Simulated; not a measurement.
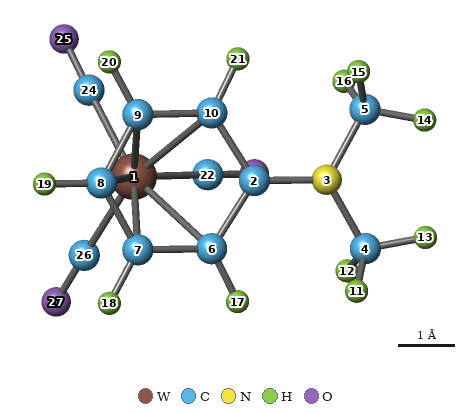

Fig. 1: The input geometry (ball-and-stick view, seen at a tilt; atoms are numbered from 1 in the order of the input). Sticks mark near contacts. Bond lengths as drawn: C–C 1.42 to 1.45 Å, C–H 1.10 to 1.11 Å, C–N 1.35 to 1.46 Å, C–O 1.16 Å and C–W 2.00 to 2.42 Å.

Single-point calculation, with input and output: C11H11NO3W (charge +1)

System: C11H11NO3W (W(C6H5NMe2)(CO)3), charge +1, multiplicity 2.
Method: UKS PBE0-D4/def2-TZVP.

The geometry comes from this level: PBE-D4/def2-SVP.

### The input
```yaml
crystal:
  periodic: [false, false, false]
  atoms:
    - {symbol: W, position_ang: [-0.820009, -1.017263, -1.150407]}
    - {symbol: C, position_ang: [0.189646, 0.269954, 0.882813]}
    - {symbol: N, position_ang: [1.064203, 1.289736, 0.974679]}
    - {symbol: C, position_ang: [2.506194, 1.036275, 0.971422]}
    - {symbol: C, position_ang: [0.599986, 2.673697, 0.857851]}
    - {symbol: C, position_ang: [0.626119, -1.111418, 0.774416]}
    - {symbol: C, position_ang: [-0.309586, -2.185827, 0.858856]}
    - {symbol: C, position_ang: [-1.708597, -1.933038, 0.905889]}
    - {symbol: C, position_ang: [-2.159041, -0.590855, 0.762367]}
    - {symbol: C, position_ang: [-1.230362, 0.491437, 0.688189]}
    - {symbol: H, position_ang: [2.777293, 0.273333, 1.726655]}
    - {symbol: H, position_ang: [2.860525, 0.702295, -0.028497]}
    - {symbol: H, position_ang: [3.035448, 1.968755, 1.232288]}
    - {symbol: H, position_ang: [1.439966, 3.354844, 1.076413]}
    - {symbol: H, position_ang: [-0.206607, 2.886639, 1.586665]}
    - {symbol: H, position_ang: [0.231287, 2.893998, -0.167999]}
    - {symbol: H, position_ang: [1.694546, -1.354000, 0.746737]}
    - {symbol: H, position_ang: [0.065485, -3.219252, 0.889632]}
    - {symbol: H, position_ang: [-2.427298, -2.763227, 0.969613]}
    - {symbol: H, position_ang: [-3.236107, -0.372631, 0.718703]}
    - {symbol: H, position_ang: [-1.625841, 1.509117, 0.594963]}
    - {symbol: C, position_ang: [0.363955, 0.243958, -2.157111]}
    - {symbol: O, position_ang: [1.078657, 1.007280, -2.662009]}
    - {symbol: C, position_ang: [-2.218393, -0.398900, -2.463701]}
    - {symbol: O, position_ang: [-3.041911, -0.020423, -3.185587]}
    - {symbol: C, position_ang: [-0.013560, -2.409261, -2.366574]}
    - {symbol: O, position_ang: [0.464013, -3.225189, -3.036267]}
basis:
  gaussian: {orbitals: def2-TZVP, fitting: {mean_field: def2-universal-jkfit}, initial_orbitals: start.molden}
total_charge: 1
magnetization: {spin_polarized: true, initial_magnetization: 1}
hamiltonian: {xc: pbe0, dispersion: d4}
scf: {omitted_lower_state_checks: [starts]}
output: {orbitals: {seedname: orbitals}}
```

Run on 2 CPU threads, shared host.

Launched with:
```bash
dft run in.yaml --threads 2 --pin off --events-out ev --progress --plain --max-ram 22528MiB --backend cuda --devices 0, --max-vram 18GiB
```

### Output
```
Functional definition: PBE0
  name "PBE0"
  cite "Adamo & Barone, J. Chem. Phys. 110, 6158 (1999) doi:10.1063/1.478522"
  cite "Perdew, Burke & Ernzerhof, Phys. Rev. Lett. 77, 3865 (1996) doi:10.1103/PhysRevLett.77.3865"
  parent pbe
  parameter a = 0.25
  parameter kappa = 0.804
  parameter beta = 0.06672455060314922
  exchange = (1 - a)*pbe_x(kappa = kappa, mu = beta*pi^2/3) + a*exact_x
  correlation = pbe_c(beta = beta)
these checks for a lower state are left out or cut short: starts
1558 factors; integrals over basis functions are off by at most 8.8e-1 eV
mean field evaluation 1: about -21013.6196 eV, gradient 1.7e2 eV
mean field evaluation 2: about -21023.6529 eV, gradient 8.4e0 eV
mean field evaluation 4: about -21023.9604 eV, gradient 3.5e-1 eV
mean field evaluation 8: about -21023.9626 eV, gradient 1.9e-5 eV
mean field -21023.96262777 eV, -772.6163760167 hartree, gradient 1.9e-5 eV, S^2 0.756820; 0 other end points of the search recorded, 0 dependent functions left out
reference -21023.96267194 eV, -772.6163776402 hartree; 61, 60 occupied and 510, 511 virtual orbitals, 1558 factors
Total energy: -21024.83066833 eV, -772.6482759190 hartree
Checks for a lower state left out: starts
```

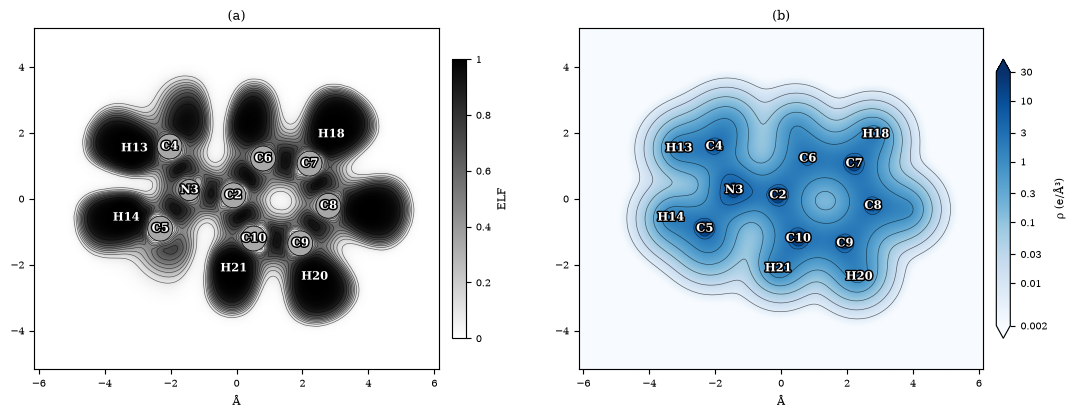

Fig. 2: (a) electron localisation function; (b) total electron density on the plane of atoms C2, C10 and H21. Grey discs, where drawn, cover atomic cores. C–C (1.42 Å): ρ at the midpoint is about 2 e/Å³; the ELF peaks at about 0.95 between the atoms (a covalent bond).

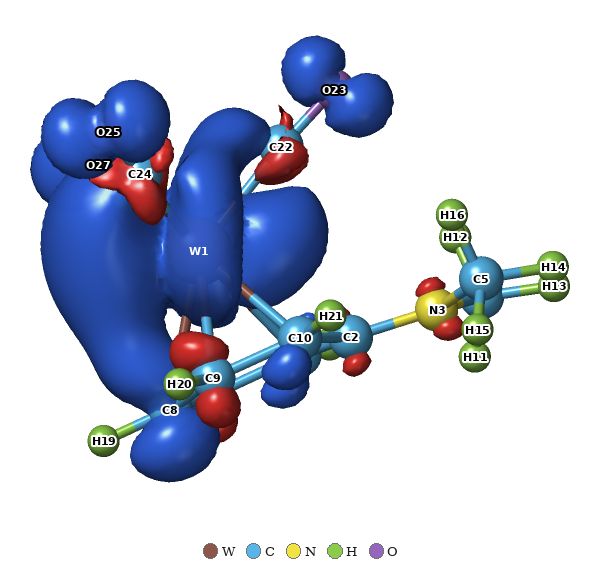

Fig. 3: Isosurfaces of the spin density at +0.008 (blue) and −0.008 e/Å³ (red), seen from the side. The unpaired spin (1 electron) lies mostly on W1 (about 0.6), in electrons by Hirshfeld's partition.

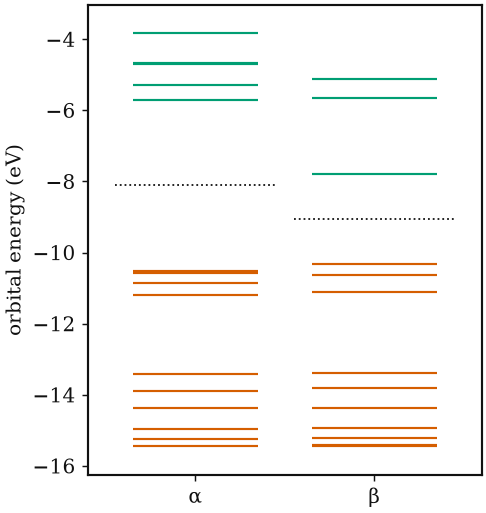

Fig. 4: Orbital energies near the frontier for α and β spins; the dotted line parts filled from empty levels, and levels within 0.02 eV of each other stand side by side. α: highest filled −10.52 eV, lowest empty −5.70 eV, 4.82 eV apart; β: highest filled −10.31 eV, lowest empty −7.79 eV, 2.52 eV apart.

### Key numbers

| quantity | value |
| --- | --- |
| outcome | converged |
| total energy | −21024.8307 eV |
| mean-field energy | −21023.9627 eV |
| dispersion energy | −0.8680 eV |
| ⟨S²⟩ | 0.757 |
| SCF solution under orbital rotations | stable |
| HOMO (either spin) | −10.31 eV |
| LUMO (either spin) | −7.79 eV |
| wall time | 9.1 s (CPU time 8.1 s) |
| peak memory | 1.1 GiB |

Hardware used: one NVIDIA H100 GPU, with 2 threads of AMD EPYC 7R13. The machine and GPU were shared with other jobs. The program was a development build.
